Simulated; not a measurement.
# Ti: single-point calculation

The run: single-point calculation of Ti (C2/c, 6 atoms in the cell). Method and program: DFT LDA, scalar-relativistic, plane waves, PAW, PAW set soft_1, no spin polarisation.

The structure derives from a Materials Project entry. Figures and captions count atoms from 1; the log counts them from 0 in places.

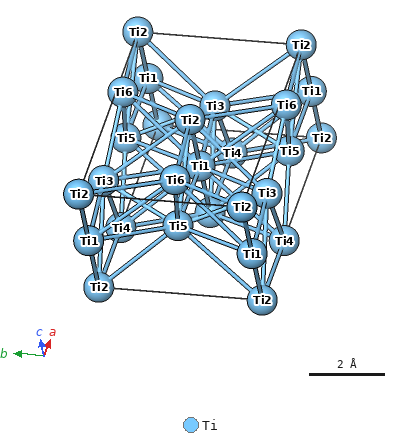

*The structure (ball-and-stick view of the cell 2 times as large as that of the calculation, set on its symmetry axes, seen at an oblique angle; atoms are numbered from 1 in the order of the input). An atom can appear more than once, as a periodic image.*

Near neighbours in the periodic cell (some may lie outside the picture): Ti has 14 Ti at 2.77 to 3.05 Å; Ti has 11 Ti at 2.58 to 3.05 Å.

Results in brief:

```csv
quantity,value
outcome,converged
space group (tolerance 0.01 Å),C2/c (15)
electrons treated,72
free energy,−14701.9203 eV
Fermi energy,14.296 eV
gap on the k-point mesh,none (metallic)
pressure,0.05 GPa
largest force (length of the vector),0.376 eV/Å
hardware,"4 threads of Arm Neoverse N1, 98 GiB of memory available, shared host"
wall time,64 s (CPU time 4.2 min)
peak memory,1.2 GiB
```

The program warns: the PAW datasets were made with another functional.

The input:
```yaml
crystal:
  lattice:
    - [-4.4510581761, 0.0, 0.0]
    - [-2.225529088, 3.8547294542, 2.7704392764]
    - [-2.225529088, 3.8547294542, -2.7704392764]
  atoms:
    - { symbol: Ti, position: [0.0, 0.5, 0.5] }
    - { symbol: Ti, position: [0.0, 0.0, 0.0] }
    - { symbol: Ti, position: [0.6883918377, 0.5622175483, 0.1044491183] }
    - { symbol: Ti, position: [0.6449414957, 0.0622175483, 0.6044491183] }
    - { symbol: Ti, position: [0.3550585043, 0.4377824517, 0.8955508817] }
    - { symbol: Ti, position: [0.3116081623, 0.9377824517, 0.3955508817] }
basis:
  ecutwfc: 520.0
kpoints:
  mp_grid: { grid: [10, 10, 10] }
hamiltonian:
  xc: lda
  pseudopotentials: { kind: paw, paw: { folder: soft_1 } }
scf:
  occupations: { method: gaussian, width: 0.15 }
output:
  forces: true
  stress: true
  eigenvalues: true
  write_density: true
  write_potential: true
  elf: true
  volumetric_format: npy
```

Launch command:
```bash
dft run input.yaml --threads 4 --pin off --max-ram 8192MiB --backend cpu --events-out ev --progress --plain --runs-dir out
```

The program's output:
```
Warning: [file] the record states the generating functional pbe (its physics header spells it `PBE`), which answers neither for hamiltonian.xc's functional nor for the lda family's — results may be inconsistent (PPs are generated against a specific XC)
Engine: dft, aarch64-unknown-linux-gnu
Pseudopotentials: kind: paw
Pseudopotential: Ti, paw, valence charge 12, recommended cutoff 420 eV (normal), [file]
Functional definition: SPW92
  exchange = slater_x
  correlation = pw_c
Crystal: 6 atoms, lattice volume = 95.068 Å³
Basis set: ecut = 520 eV, 2573 PW (Γ)
Bands: 44, of which v1, the nominal top of the filled ones, is band 36 counted from 1 (35 counted from 0)
Symmetry: 4 space group operations
Space group: C2/c (ITA 15), of the structure as read, at distance tolerance 4.6e-5 Å
k-points: 282 of 1000
Non-local potential: Ti, projectors of the file, l = 0: 3, l = 1: 2, l = 2: 3, l = 3: 1
PAW form: soft (Blöchl's): semilocal exchange-correlation on the pseudo side does not see the compensation charge
PAW frozen core: Ti, regenerated for the run's functional, and the local potential with it (the file was generated under x = pbe(κ = 0.804, μ = 0.2195149727645171), c = pbe(β = 0.06672455060314922))
PAW one-centre angular grid: Ti, 590 points (default); XC on 64 Gauss nodes
Initial density: superposition of atomic densities (chi_scale 0.1, normalization cell)
Initial wavefunctions: pseudopotential atomic-orbital guess
Functional: x = slater, c = lda
SCF iter   1: F=—  HF=-14703.196521 eV  |F-HF|=—  |Δ(HF+E_count)|=         —  Δρ=6.22e-2  dr2=3.98e0  ethr=3.10e-3  ⟨swp⟩=6.1  Hψ=43198  notcnv=0
preconditioner: auto → Kerker (q_TF=auto, 2.605 Å⁻¹)  [metal: Δε(μ)=0.008 eV  Ē_g=2.819 eV  σ=0.150 eV  W_gap=0.03  n_scr=24 (ndim 8)  ℏωp=18.7 eV  f_vac=0.000  D(μ)=4.77/eV (n_scr^D=46)]
SCF iter   2: F=—  HF=-14702.165367 eV  |F-HF|=—  |Δ(HF+E_count)|=    1.03e0  Δρ=2.73e-2  dr2=8.03e-1  ethr=3.10e-3  ⟨swp⟩=2.6  Hψ=20596  notcnv=0  defer=275
SCF iter   3: F=—  HF=-14701.921622 eV  |F-HF|=—  |Δ(HF+E_count)|=   2.44e-1  Δρ=5.68e-3  dr2=3.05e-2  ethr=1.12e-3  ⟨swp⟩=2.2  Hψ=17674  notcnv=0  defer=275
SCF iter   4: F=—  HF=-14701.920655 eV  |F-HF|=—  |Δ(HF+E_count)|=   9.67e-4  Δρ=1.78e-3  dr2=4.14e-3  ethr=4.24e-5  ⟨swp⟩=2.0  Hψ=17140  notcnv=0  defer=273
SCF iter   5: F=—  HF=-14701.920299 eV  |F-HF|=—  |Δ(HF+E_count)|=   3.56e-4  Δρ=4.71e-4  dr2=2.67e-4  ethr=5.75e-6  ⟨swp⟩=1.8  Hψ=12951  notcnv=0  defer=272
SCF iter   6: F=—  HF=-14701.920269 eV  |F-HF|=—  |Δ(HF+E_count)|=   2.95e-5  Δρ=9.18e-5  dr2=1.34e-5  ethr=3.70e-7  ⟨swp⟩=2.0  Hψ=15112  notcnv=0  defer=272
SCF iter   7: F=—  HF=-14701.920268 eV  |F-HF|=—  |Δ(HF+E_count)|=   1.42e-6  Δρ=1.86e-5  dr2=4.53e-7  ethr=1.86e-8  ⟨swp⟩=2.0  Hψ=13744  notcnv=0  defer=272
SCF iter   8: F=-14701.920268 eV  HF=-14701.920268 eV  |F-HF|=3.93e-8  |Δ(HF+E_count)|=   6.60e-8  Δρ=5.50e-6  dr2=4.72e-8  ethr=1.39e-10  ⟨swp⟩=12.7  Hψ=76113  notcnv=0
SCF 1 converged in 8 iterations: F = -14701.920268 eV  dr2 = 4.72e-8
  greatest PAW one-centre occupation: 0.998 electrons in one spin orbital (limit 2), on the Ti atom at site 1 (counted from 0), in its partial waves of l = 0
SCF converged after 8 iterations
Free energy (F): -14701.920268 eV
Harris-Foulkes:  -14701.920268 eV  (|F-HF|=3.93e-8)
Internal energy: -14701.853934 eV  (E = F + TS)
E sigma→0 (E₀):  -14701.887101 eV
Entropy (-TS):   -0.066334 eV (-11.056 meV/atom)
Fermi energy:    14.295619 eV
--- Per-component energies (eV) ---
  E_band       = -846.090868
  E_kinetic    = 1700.162545
  E_local      = -4981.097375  (includes V_loc(G=0)·N_el)
  E_nonlocal   = 392.264457
  E_hartree    = 1986.267002
  E_xc         = -694.415681
  E_vxc        = -875.026984  (∫ρ·V_xc dr)
  E_paw        = -5966.445107  (= ΣΔE_a)
  E_vpaw       = -1054.923067  (= ΣTr[D̂ρ^β])
  E_aug_tail   = -0.000164  (compensation charges beyond the density's cutoff)
  E_ewald      = -7140.545315
  E_core_change = 1.955704  (= ΣΔE_core)
  E_smearing   = -0.066334  (= −TS)
  E_closure    = 0.000000  (closes the sum)
  Σ components = -14701.920268   (vs F -14701.920268, Δ=0.00e0)
--- Forces (eV/Å), atoms counted from 1 ---
  atom   1  Ti    -0.07807405     0.00000000     0.00000000
  atom   2  Ti     0.07807405    -0.00000000    -0.00000000
  atom   3  Ti     0.11552966    -0.08827988     0.34644846
  atom   4  Ti    -0.11552966    -0.08827988     0.34644846
  atom   5  Ti     0.11552966     0.08827988    -0.34644846
  atom   6  Ti    -0.11552966     0.08827988    -0.34644846
  max |Σ_I F_I| component: 5.55e-17 eV/Å
--- Stress (GPa, compression-positive) ---
        0.353717      -0.000000      -0.000000
       -0.000000      -0.682414      -0.086418
       -0.000000      -0.086418       0.478512
  P = ⅓ Tr σ = 0.0499 GPa (0.499 kbar)
--- Band table (eV; the first three rows and the last of 282) ---
  k-point 0: bands = ["-41.7389", "-41.6219", "-41.5029", "-41.3934", "-41.3132", "-41.3039", "-18.5994", "-18.5181", "-18.4517", "-18.4124", "-18.3869", "-18.3862", "-18.3273", "-18.2612", "-18.2564", "-18.0578", "-18.0023", "-17.9613", "-17.8120", "-17.7319", "-17.6658", "-17.6279", "-17.6132", "-17.5924", "8.1887", "11.6356", "12.2054", "12.2541", "12.5638", "12.9779", "13.4387", "13.6343", "13.6590", "13.7540", "13.7937", "13.8678", "14.2325", "14.4836", "15.0968", "15.1280", "15.4772", "15.5828", "15.6003", "15.7106"]
  k-point 1: bands = ["-41.7353", "-41.6238", "-41.5017", "-41.3989", "-41.3112", "-41.3035", "-18.5883", "-18.5073", "-18.4631", "-18.4454", "-18.3863", "-18.3444", "-18.3318", "-18.2411", "-18.2349", "-18.0564", "-18.0181", "-17.9732", "-17.8033", "-17.7485", "-17.6797", "-17.6344", "-17.6152", "-17.5958", "8.2811", "11.6837", "12.1339", "12.3032", "12.5794", "12.9911", "13.3210", "13.4495", "13.6001", "13.7456", "13.8113", "13.9137", "14.3476", "14.5163", "15.0873", "15.1811", "15.4138", "15.5670", "15.6026", "15.7168"]
  k-point 2: bands = ["-41.7250", "-41.6296", "-41.4977", "-41.4130", "-41.3069", "-41.3026", "-18.5587", "-18.5006", "-18.4795", "-18.4470", "-18.4163", "-18.2985", "-18.2889", "-18.1985", "-18.1940", "-18.0571", "-18.0502", "-18.0068", "-17.7979", "-17.7844", "-17.7197", "-17.6512", "-17.6205", "-17.6052", "8.5525", "11.7481", "11.9921", "12.4322", "12.6349", "12.9968", "13.0362", "13.2153", "13.4679", "13.7095", "13.7133", "13.9979", "14.5166", "14.6913", "15.0242", "15.2792", "15.3088", "15.5650", "15.6023", "15.7306"]
  k-point 281: bands = ["-41.6837", "-41.6381", "-41.4506", "-41.4071", "-41.3699", "-41.3286", "-18.6378", "-18.5241", "-18.4740", "-18.4220", "-18.3681", "-18.2807", "-18.1951", "-18.1386", "-18.0912", "-18.0376", "-18.0149", "-17.9870", "-17.8579", "-17.8468", "-17.7997", "-17.7715", "-17.6329", "-17.6059", "10.9616", "11.3369", "11.6818", "11.9248", "12.0087", "12.8872", "13.0332", "13.2931", "13.6817", "13.8595", "13.9410", "14.1203", "14.3381", "14.5353", "14.5632", "14.7378", "15.1234", "15.4833", "15.5499", "15.6791"]
```

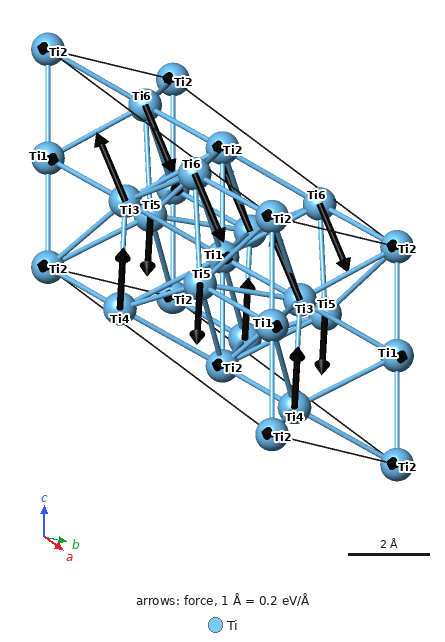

*Forces on the atoms as black arrows (ball-and-stick view of the cell 2 times as large as that of the calculation, set on its symmetry axes, seen at an oblique angle; atoms are numbered from 1 in the order of the input).*

The largest act on Ti3, Ti4, Ti5, Ti6 (0.38 eV/Å). The geometry is not a stationary point of this energy.

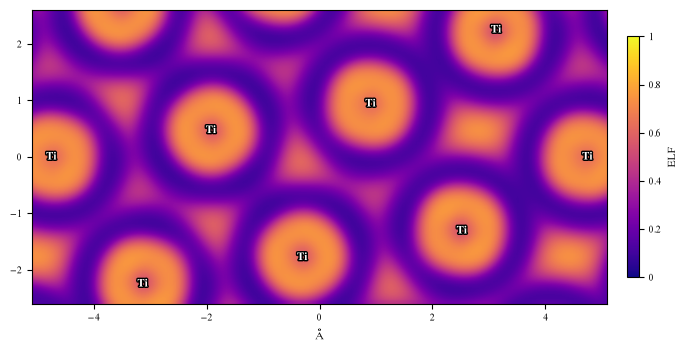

*ELF on the (010) plane of the conventional cell.*

Ti–Ti (2.59 Å): the ELF is about 0.10 at the midpoint; no localised pair between them. Ti–Ti (2.77 Å): the ELF is about 0.15 at the midpoint (no shared electron pair). Ti–Ti (2.87 Å): the ELF is about 0.25 at the midpoint; no localised pair between them.  The strong features right at Ti lie inside the PAW spheres (semicore, d or f shells) and say nothing about bonding. In a PAW calculation such maps are meaningful between the atoms, not at the nuclei.

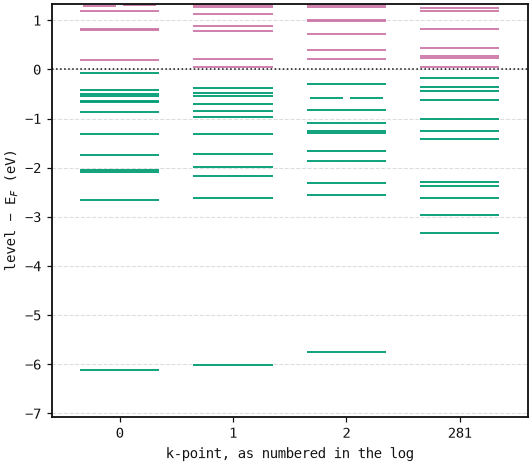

*Kohn–Sham levels near the Fermi level (dotted) at the few k-points that the log prints; levels within 0.02 eV of each other stand side by side.*

The system is metallic on the full mesh.
